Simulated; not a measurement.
**Ru_Al in AlN (P6_3mc), charge +2**

Wanted: the geometry of Ru_Al at charge +2 in AlN (P6_3mc), and the states that it brings. We take a cell of 72 host atoms with 1 Al taken out and 1 Ru put in.

Method: plane-wave PAW DFT, r2SCAN; relaxation and single points of a defect supercell at fixed charge in a uniform background.

## 1. The structure

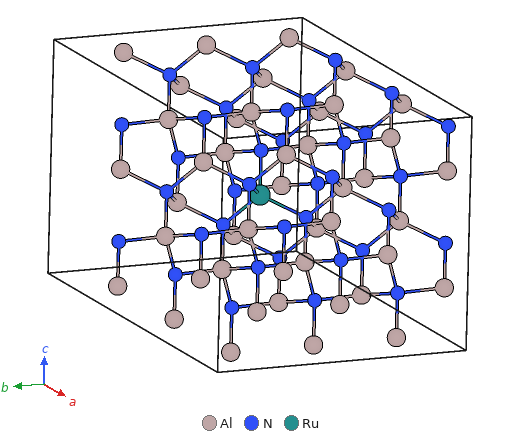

Start, viewed from a free direction; aluminium light grey, nitrogen blue, ruthenium teal. Some periodic images of atoms are drawn too.

The cell holds 72 atoms: 35 Al, 36 N and 1 Ru. Cell: a = 9.320 Å, b = 9.320 Å, c = 9.956 Å, α = 90.0°, β = 90.0°, γ = 120.0°. It derives from AlN (space group P6_3mc). Nearest the centre at fractional (0.444, 0.556, 0.500): Ru34 at 0.00 Å, N11 at 1.89 Å, N43 at 1.89 Å, N35 at 1.89 Å, N40 at 1.90 Å, Al9 at 3.07 Å, Al13 at 3.07 Å, Al41 at 3.07 Å. The cell carries charge +2.

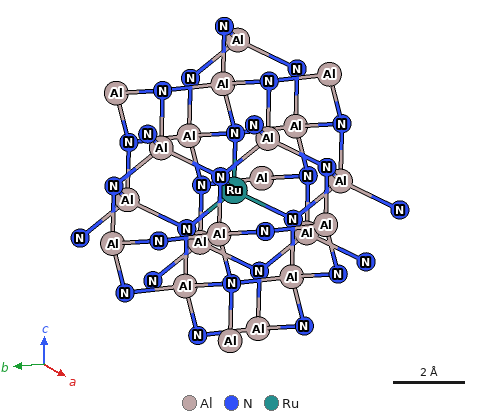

The atoms within 5 Å of the centre.

As a file:

```xyz
72
Lattice="9.3196 0.0000 0.0000 -4.6598 8.0710 0.0000 0.0000 0.0000 9.9565" Properties=species:S:1:pos:R:3 pbc="T T T"
Al    1.5533    0.8968    2.4852
Al    0.0000    1.7936    4.9743
N     1.5533    0.8968    4.3848
N     0.0000    1.7936    1.8957
Al    1.5533    0.8968    7.4634
Al    0.0000    1.7936    9.9525
N     1.5533    0.8968    9.3631
N     0.0000    1.7936    6.8739
Al    0.0000    3.5871    2.4852
Al   -1.5533    4.4839    4.9743
N     0.0000    3.5871    4.3848
N    -1.5533    4.4839    1.8957
Al    0.0000    3.5871    7.4634
Al   -1.5533    4.4839    9.9525
N     0.0000    3.5871    9.3631
N    -1.5533    4.4839    6.8739
Al   -1.5533    6.2774    2.4852
Al   -3.1065    7.1742    4.9743
N    -1.5533    6.2774    4.3848
N    -3.1065    7.1742    1.8957
Al   -1.5533    6.2774    7.4634
Al   -3.1065    7.1742    9.9525
N    -1.5533    6.2774    9.3631
N    -3.1065    7.1742    6.8739
Al    4.6598    0.8968    2.4852
Al    3.1065    1.7936    4.9743
N     4.6598    0.8968    4.3848
N     3.1065    1.7936    1.8957
Al    4.6598    0.8968    7.4634
Al    3.1065    1.7936    9.9525
N     4.6598    0.8968    9.3631
N     3.1065    1.7936    6.8739
Al    3.1065    3.5871    2.4852
Ru    1.5533    4.4839    4.9743
N     3.1065    3.5871    4.3848
N     1.5533    4.4839    1.8957
Al    3.1065    3.5871    7.4634
Al    1.5533    4.4839    9.9525
N     3.1065    3.5871    9.3631
N     1.5533    4.4839    6.8739
Al    1.5533    6.2774    2.4852
Al    0.0000    7.1742    4.9743
N     1.5533    6.2774    4.3848
N     0.0000    7.1742    1.8957
Al    1.5533    6.2774    7.4634
Al    0.0000    7.1742    9.9525
N     1.5533    6.2774    9.3631
N     0.0000    7.1742    6.8739
Al    7.7663    0.8968    2.4852
Al    6.2130    1.7936    4.9743
N     7.7663    0.8968    4.3848
N     6.2130    1.7936    1.8957
Al    7.7663    0.8968    7.4634
Al    6.2130    1.7936    9.9525
N     7.7663    0.8968    9.3631
N     6.2130    1.7936    6.8739
Al    6.2130    3.5871    2.4852
Al    4.6598    4.4839    4.9743
N     6.2130    3.5871    4.3848
N     4.6598    4.4839    1.8957
Al    6.2130    3.5871    7.4634
Al    4.6598    4.4839    9.9525
N     6.2130    3.5871    9.3631
N     4.6598    4.4839    6.8739
Al    4.6598    6.2774    2.4852
Al    3.1065    7.1742    4.9743
N     4.6598    6.2774    4.3848
N     3.1065    7.1742    1.8957
Al    4.6598    6.2774    7.4634
Al    3.1065    7.1742    9.9525
N     4.6598    6.2774    9.3631
N     3.1065    7.1742    6.8739
```

Screening for the image-charge correction: ε∞ = (4.49, 4.49, 4.72), ε0 = (8.15, 8.15, 9.65), computed on the host (DFPT, PBEsol, on the r2SCAN cell), and a cell off the functional's own equilibrium shifts the ionic part.

The cell's shortest repeat is 9.3 Å.

The total moment is held at 1 μB.

## 2. Relaxation, r2SCAN

Each atom starts 0.05 Å or so off its site in a random direction: a symmetric start keeps its symmetry, and would miss off-centre moves and Jahn–Teller distortions. Forces are taken at one point at (¼, ¼, ¼). The cell holds 2 electrons fewer than the neutral one, with a uniform background that keeps it neutral on the whole. The electron count is odd, so at least one spin is unpaired; this run locks the moment at 1 μB.

File qp2_M1.relax/input.yaml:

```yaml
crystal:
  lattice:
    - [9.31956554, 9.0e-08, 0.0]
    - [-4.65978284, 8.07098046, 0.0]
    - [0.0, 0.0, 9.95647772]
  atoms:
    - { symbol: Al, position: [0.22222222, 0.11111111, 0.24960167] }
    - { symbol: Al, position: [0.11111111, 0.22222222, 0.49960167] }
    - { symbol: "N", position: [0.22222222, 0.11111111, 0.44039833] }
    - { symbol: "N", position: [0.11111111, 0.22222222, 0.19039833] }
    - { symbol: Al, position: [0.22222222, 0.11111111, 0.74960167] }
    - { symbol: Al, position: [0.11111111, 0.22222222, 0.99960167] }
    - { symbol: "N", position: [0.22222222, 0.11111111, 0.94039833] }
    - { symbol: "N", position: [0.11111111, 0.22222222, 0.69039833] }
    - { symbol: Al, position: [0.22222222, 0.44444444, 0.24960167] }
    - { symbol: Al, position: [0.11111111, 0.55555556, 0.49960167] }
    - { symbol: "N", position: [0.22222222, 0.44444444, 0.44039833] }
    - { symbol: "N", position: [0.11111111, 0.55555556, 0.19039833] }
    - { symbol: Al, position: [0.22222222, 0.44444444, 0.74960167] }
    - { symbol: Al, position: [0.11111111, 0.55555556, 0.99960167] }
    - { symbol: "N", position: [0.22222222, 0.44444444, 0.94039833] }
    - { symbol: "N", position: [0.11111111, 0.55555556, 0.69039833] }
    - { symbol: Al, position: [0.22222222, 0.77777778, 0.24960167] }
    - { symbol: Al, position: [0.11111111, 0.88888889, 0.49960167] }
    - { symbol: "N", position: [0.22222222, 0.77777778, 0.44039833] }
    - { symbol: "N", position: [0.11111111, 0.88888889, 0.19039833] }
    - { symbol: Al, position: [0.22222222, 0.77777778, 0.74960167] }
    - { symbol: Al, position: [0.11111111, 0.88888889, 0.99960167] }
    - { symbol: "N", position: [0.22222222, 0.77777778, 0.94039833] }
    - { symbol: "N", position: [0.11111111, 0.88888889, 0.69039833] }
    - { symbol: Al, position: [0.55555556, 0.11111111, 0.24960167] }
    - { symbol: Al, position: [0.44444444, 0.22222222, 0.49960167] }
    - { symbol: "N", position: [0.55555556, 0.11111111, 0.44039833] }
    - { symbol: "N", position: [0.44444444, 0.22222222, 0.19039833] }
    - { symbol: Al, position: [0.55555556, 0.11111111, 0.74960167] }
    - { symbol: Al, position: [0.44444444, 0.22222222, 0.99960167] }
    - { symbol: "N", position: [0.55555556, 0.11111111, 0.94039833] }
    - { symbol: "N", position: [0.44444444, 0.22222222, 0.69039833] }
    - { symbol: Al, position: [0.55555556, 0.44444444, 0.24960167] }
    - { symbol: Ru, position: [0.44444444, 0.55555556, 0.49960167], spin: 1.0 }
    - { symbol: "N", position: [0.55555556, 0.44444444, 0.44039833] }
    - { symbol: "N", position: [0.44444444, 0.55555556, 0.19039833] }
    - { symbol: Al, position: [0.55555556, 0.44444444, 0.74960167] }
    - { symbol: Al, position: [0.44444444, 0.55555556, 0.99960167] }
    - { symbol: "N", position: [0.55555556, 0.44444444, 0.94039833] }
    - { symbol: "N", position: [0.44444444, 0.55555556, 0.69039833] }
    - { symbol: Al, position: [0.55555556, 0.77777778, 0.24960167] }
    - { symbol: Al, position: [0.44444444, 0.88888889, 0.49960167] }
    - { symbol: "N", position: [0.55555556, 0.77777778, 0.44039833] }
    - { symbol: "N", position: [0.44444444, 0.88888889, 0.19039833] }
    - { symbol: Al, position: [0.55555556, 0.77777778, 0.74960167] }
    - { symbol: Al, position: [0.44444444, 0.88888889, 0.99960167] }
    - { symbol: "N", position: [0.55555556, 0.77777778, 0.94039833] }
    - { symbol: "N", position: [0.44444444, 0.88888889, 0.69039833] }
    - { symbol: Al, position: [0.88888889, 0.11111111, 0.24960167] }
    - { symbol: Al, position: [0.77777778, 0.22222222, 0.49960167] }
    - { symbol: "N", position: [0.88888889, 0.11111111, 0.44039833] }
    - { symbol: "N", position: [0.77777778, 0.22222222, 0.19039833] }
    - { symbol: Al, position: [0.88888889, 0.11111111, 0.74960167] }
    - { symbol: Al, position: [0.77777778, 0.22222222, 0.99960167] }
    - { symbol: "N", position: [0.88888889, 0.11111111, 0.94039833] }
    - { symbol: "N", position: [0.77777778, 0.22222222, 0.69039833] }
    - { symbol: Al, position: [0.88888889, 0.44444444, 0.24960167] }
    - { symbol: Al, position: [0.77777778, 0.55555556, 0.49960167] }
    - { symbol: "N", position: [0.88888889, 0.44444444, 0.44039833] }
    - { symbol: "N", position: [0.77777778, 0.55555556, 0.19039833] }
    - { symbol: Al, position: [0.88888889, 0.44444444, 0.74960167] }
    - { symbol: Al, position: [0.77777778, 0.55555556, 0.99960167] }
    - { symbol: "N", position: [0.88888889, 0.44444444, 0.94039833] }
    - { symbol: "N", position: [0.77777778, 0.55555556, 0.69039833] }
    - { symbol: Al, position: [0.88888889, 0.77777778, 0.24960167] }
    - { symbol: Al, position: [0.77777778, 0.88888889, 0.49960167] }
    - { symbol: "N", position: [0.88888889, 0.77777778, 0.44039833] }
    - { symbol: "N", position: [0.77777778, 0.88888889, 0.19039833] }
    - { symbol: Al, position: [0.88888889, 0.77777778, 0.74960167] }
    - { symbol: Al, position: [0.77777778, 0.88888889, 0.99960167] }
    - { symbol: "N", position: [0.88888889, 0.77777778, 0.94039833] }
    - { symbol: "N", position: [0.77777778, 0.88888889, 0.69039833] }
  host:
    repeats: [3, 3, 2]
    atoms:
      - { symbol: Al, position: [0.66666667, 0.33333333, 0.49920333] }
      - { symbol: Al, position: [0.33333333, 0.66666667, 0.99920333] }
      - { symbol: "N", position: [0.66666667, 0.33333333, 0.88079667] }
      - { symbol: "N", position: [0.33333333, 0.66666667, 0.38079667] }
total_charge: 2
basis:
  ecutwfc: 500
  xc_grid: 2
hamiltonian:
  xc: r2scan
  pseudopotentials: { kind: paw, paw: { folder: soft_1 } }
kpoints:
  mp_grid: { grid: [1, 1, 1], shift: [0.25, 0.25, 0.25] }
magnetization:
  spin_polarized: true
  initial_magnetization: 1
  spin_locking: { lock_magnetization: hard }
scf:
  occupations: { method: fixed }
  max_iter: 80
output:
  forces: true
  charged_corrections:
    epsilon: [4.49, 4.49, 4.72]
    static_epsilon: [8.15, 8.15, 9.65]
    defect_position: [0.444444, 0.555556, 0.499602]
relax:
  f_tol: 0.02
  max_steps: 80
  random_displacement: { amplitude: 0.05, seed: 1511 }
checkpoint:
  write: "../qp2_M1.relax.run"
  compress: false
  write_wavefunctions: true
  write_every: 100000
```

Run with:

```sh
> dft run input.yaml --threads 4 --pin off --max-ram 15073MiB --backend cpu --events-out ev --progress --plain --runs-dir out
```

Numbers of over 12 decimals in the logs are rounded to 6 here.

Output:

```text
[... repeated set-up lines and file paths are left out, and long positions are rounded to six places ...]
Warning: This run holds its total moment fixed (magnetization.spin_locking.lock_magnetization: hard) and mixes its density by anderson or broyden (scf.mixing.algorithm, typed or taken by auto). [...]
Engine: dft, aarch64-unknown-linux-gnu
Pseudopotentials: kind: paw
Pseudopotential: Al, paw, valence charge 3, recommended cutoff 500 eV (meta_gga), soft_1/Al.paw
Pseudopotential: N, paw, valence charge 5, recommended cutoff 500 eV (meta_gga), soft_1/N.paw
Pseudopotential: Ru, paw, valence charge 16, recommended cutoff 500 eV (meta_gga), soft_1/Ru.paw
Functional definition: r2SCAN
  parameter k0 = 0.174
  parameter k1 = 0.065
  parameter a1 = 4.9479
  exchange = r2scan_x(k0 = k0, k1 = k1, a1 = a1)
  correlation = r2scan_c
Crystal: 72 atoms, lattice volume = 748.907 Å³
Basis set: ecut = 500 eV, 18913 PW (Γ), exchange–correlation on 144×144×150 points (8 copies of the dense FFT grid, shifted against one another)
Bands: 222, of which v1, the nominal top of the filled ones, is band 150 counted from 1 (149 counted from 0)
Symmetry: 1 space group operations
k-points: 1
Non-local potential: Al, projectors of the file, l = 0: 2, l = 1: 2, l = 2: 1
Non-local potential: N, projectors of the file, l = 0: 2, l = 1: 2, l = 2: 1
Non-local potential: Ru, projectors of the file, l = 0: 3, l = 1: 2, l = 2: 2, l = 3: 1
PAW form: soft (Blöchl's): semilocal exchange-correlation on the pseudo side does not see the compensation charge
PAW frozen core: Al, regenerated for the run's functional (the file was generated under x = pbe(κ = 0.804, μ = 0.219515), c = pbe(β = 0.066725))
PAW frozen core: N, regenerated for the run's functional (the file was generated under x = pbe(κ = 0.804, μ = 0.219515), c = pbe(β = 0.066725))
PAW frozen core: Ru, regenerated for the run's functional (the file was generated under x = pbe(κ = 0.804, μ = 0.219515), c = pbe(β = 0.066725))
PAW one-centre angular grid: Al, 302 points (default); XC on 160 Gauss nodes
PAW one-centre angular grid: N, 302 points (default); XC on 160 Gauss nodes
PAW one-centre angular grid: Ru, 590 points (default); XC on 160 Gauss nodes
Initial density: superposition of atomic densities (chi_scale 0.1, normalization cell, long waves kept (reshape's long-wave potential 0.03 eV rms))
Starting moments: Σ|m| = 1 μB on 1 of 72 sites
Initial wavefunctions: pseudopotential atomic-orbital guess
Functional: x = r2scan, c = r2scan; τ floored in thin density (d = 2e-4 eV/Å³)
SCF iter   1: F=—  HF=-38829.977855 eV  |F-HF|=—  |Δ(HF+E_count)|=         —  Δρ=7.39e-2 (↑7.39e-2 ↓7.33e-2)  dr2=2.05e2  dr2_τ=5.35e0  dr2_m=2.71e-1  M=1.000 μB ∫|m|=1.107 μB  β_m=1.20  ethr=3.10e-3  ⟨swp⟩=5.0  Hψ=1377  notcnv=0  defer=138
preconditioner: auto → Resta (q_TF=auto, 2.341 Å⁻¹)  ε∞=3.4  [insulator: Δε(μ)=0.036 eV  Ē_g=15.068 eV  n_scr=162 (ndim 8)  ℏωp=23.1 eV  f_vac=0.000  ε∞_Penn≈3.4]
spin=Collinear: Resta preconditioning applied to the charge; magnetization (m = ρ↑ − ρ↓) channel mixes plain (no charge-response kernel on spin).
SCF iter   2: F=—  HF=-38788.983041 eV  |F-HF|=—  |Δ(HF+E_count)|=    4.10e1  Δρ=3.63e-2 (↑3.63e-2 ↓3.60e-2)  dr2=4.85e1  dr2_τ=6.11e-1  dr2_m=1.04e-2  M=1.000 μB ∫|m|=1.159 μB  β_m=1.20  ethr=3.10e-3  ⟨swp⟩=3.0  Hψ=773  notcnv=0  defer=138  κ⁻¹=1.0e0(r=1)
SCF iter   3: F=—  HF=-38783.974807 eV  |F-HF|=—  |Δ(HF+E_count)|=    5.01e0  Δρ=1.91e-2 (↑1.88e-2 ↓1.91e-2)  dr2=8.04e0  dr2_τ=8.31e-2  dr2_m=6.10e-3  M=1.000 μB ∫|m|=1.179 μB  β_m=1.20  ethr=3.10e-3  ⟨swp⟩=2.0  Hψ=745  notcnv=0  defer=138  κ⁻¹=7.4e-2(r=2)
SCF iter   4: F=—  HF=-38784.597338 eV  |F-HF|=—  |Δ(HF+E_count)|=   6.23e-1  Δρ=1.22e-2 (↑1.21e-2 ↓1.22e-2)  dr2=2.40e0  dr2_τ=3.42e-2  dr2_m=4.04e-3  M=1.000 μB ∫|m|=1.171 μB  β_m=1.20  ethr=2.69e-3  ⟨swp⟩=3.0  Hψ=765  notcnv=0  defer=138  κ⁻¹=1.1e-2(r=3)
[...]
Magnetization: 1.0000 μB (150.0000 up, 149.0000 down)
Absolute magnetization: 1.1598 μB (∫|ρ↑−ρ↓|, with the PAW one-centre terms)
Spin contamination: 0.0059 ħ² per cell (⟨S²⟩ above its minimum at these occupations)
Per-site moments (μB) at R_I (Å): [(-2.655185089905804e-5, 0.775267), (0.00258063, 0.770644), (-0.000215518, 0.770495), [... 69 left out ...]
Free energy (F): -38787.928009 eV
Harris-Foulkes:  -38787.928009 eV  (|F-HF|=1.54e-8)
Internal energy: -38787.928009 eV  (E = F + TS)
E sigma→0 (E₀):  -38787.928009 eV
Fermi energy:    7.970572 (↑ 7.716544, ↓ 7.970572) eV
--- Per-component energies (eV) ---
  E_band       = 126.382855
  E_kinetic    = 6079.683024
  E_local      = -10593.292717  (includes V_loc(G=0)·N_el)
  E_nonlocal   = 1971.885837
  E_hartree    = 4010.055225
  E_xc         = -3572.477208
  E_vxc        = -4419.497243  (∫ρ·V_xc dr)
  E_paw        = -24820.951658  (= ΣΔE_a)
  E_vpaw       = -1172.914451  (= ΣTr[D̂ρ^β])
  E_aug_tail   = 0.001051  (compensation charges beyond the density's cutoff)
  E_vtau       = 240.407144  (kinetic-family band-sum trace: ∫τ·v_τ [+ j·A + Jᵃ·Aᵃ] dr)
  E_ewald      = -11859.352493
  E_core_change = -3.479069  (= ΣΔE_core)
  E_smearing   = -0.000000  (= −TS)
  E_closure    = 0.000000  (closes the sum)
  E_deformation_potential = 34.933135  (in the stress; not in F)
  Σ components = -38787.928009   (vs F -38787.928009, Δ=0.00e0)
--- Forces (eV/Å), atoms counted from 1 ---
  atom   1  Al    -0.00059559    -0.00088971     0.00120649
  atom   2  Al     0.00254007     0.00271755    -0.00380899
  [... 6 atoms left out ...]
  atom   9  Al     0.00058419    -0.00027563    -0.00166968
  [... 1 atom left out ...]
  atom  11  N     -0.00364350    -0.00642541     0.00172643
  [... 1 atom left out ...]
  atom  13  Al     0.00089054     0.00111316    -0.00183981
  [... 20 atoms left out ...]
  atom  34  Ru     0.01169941     0.00068335     0.00513230
  atom  35  N     -0.00256043     0.00278132    -0.00002650
  [... 1 atom left out ...]
  atom  37  Al    -0.00174902     0.00078011    -0.00494774
  [... 2 atoms left out ...]
  atom  40  N      0.00024534    -0.00316591     0.00392932
  atom  41  Al    -0.00038827    -0.00126256    -0.00365149
  [... 1 atom left out ...]
  atom  43  N      0.00564477     0.00139496    -0.00471715
  [... 1 atom left out ...]
  atom  45  Al    -0.00053066    -0.00073709     0.00003822
  [... 27 atoms left out ...]
  max |Σ_I F_I| component: 1.35e-2 eV/Å
--- Charged-cell corrections in eV (Makov–Payne, q = +2.000 e, ε = [8.150, 8.150, 9.650]) ---
  F (periodic)     = -38787.928009  (uncorrected; the corrections below are reported, never added to it)
  E_corr1          = +1.051110  (monopole, q²α_M/2ε̄L, of the cell on which ε is isotropic)
  F Makov-Payne    = -38786.876899  (F + E_corr1; no measured alignment; for a localised charge, not one spread in a band: unchecked)
  no potential alignment in this run, which stands beside a crystal: run the host's input off dft write-host-input, and read the two finished runs by dft place-levels (neither reads a slab, a wire or a sheet, whose cell leaves a vacuum)
--- Band table (eV) ---
  k-point 0 ↑: bands = ["-68.4289", "-38.2497", "-37.4614", "-37.4029", [... 214 left out ...] "18.0358", "18.0749", "18.0938", "18.1391"]
  k-point 0 ↓: bands = ["-67.7898", "-37.2744", "-37.0531", "-36.7515", [... 214 left out ...] "18.0420", "18.0810", "18.1041", "18.1519"]
--- Relaxed structure (9 steps of the walk, 8 accepted, 0 SCFs on fresh bases) ---
  F+E_penalty+E_count = -38787.92800946 eV   max|allowed force component| = 1.156e-2 eV/Å
  atoms:
    - { symbol: Al, position: [0.221317, 0.110446, 0.248530] }
    - { symbol: Al, position: [0.106400, 0.215812, 0.501530] }
    [... 6 atoms left out ...]
    - { symbol: Al, position: [0.218762, 0.442921, 0.241822] }
    [... 1 atom left out ...]
    - { symbol: N, position: [0.218189, 0.445444, 0.437707] }
    [... 1 atom left out ...]
    - { symbol: Al, position: [0.217307, 0.441499, 0.750656] }
    [... 20 atoms left out ...]
    - { symbol: Ru, position: [0.446844, 0.552707, 0.486838] }
    - { symbol: N, position: [0.558875, 0.440426, 0.440379] }
    [... 1 atom left out ...]
    - { symbol: Al, position: [0.558013, 0.441516, 0.751420] }
    [... 2 atoms left out ...]
    - { symbol: N, position: [0.444592, 0.555072, 0.685304] }
    - { symbol: Al, position: [0.556592, 0.780792, 0.241904] }
    [... 1 atom left out ...]
    - { symbol: N, position: [0.554078, 0.781413, 0.437887] }
    [... 1 atom left out ...]
    - { symbol: Al, position: [0.558126, 0.782300, 0.750660] }
    [... 27 atoms left out ...]
[key lines of the parts left out:]
SCF converged after 2 iterations
```

Elapsed: 6.2 min, on 4 threads of Arm Neoverse V1, shared host; peak memory 2.7 GiB.

(Part 1 of 2 ends here.)

[Logs are printed without paths, hosts, clocks, repeated set-up lines and the standing remarks that a program may print on its own settings, such as how far it seeks lower states.]

[Hosts, paths, dates, database ids (printed as entryN), source tags and the programs' standing remarks are cut or masked in the printed files.]

[A defect's name tells the site on which it was built; relaxed atoms can leave that site.]

[For some hosts the program warned that the k-mesh of the response run may be too coarse for force constants and the static dielectric constant; such warnings are not shown here.]
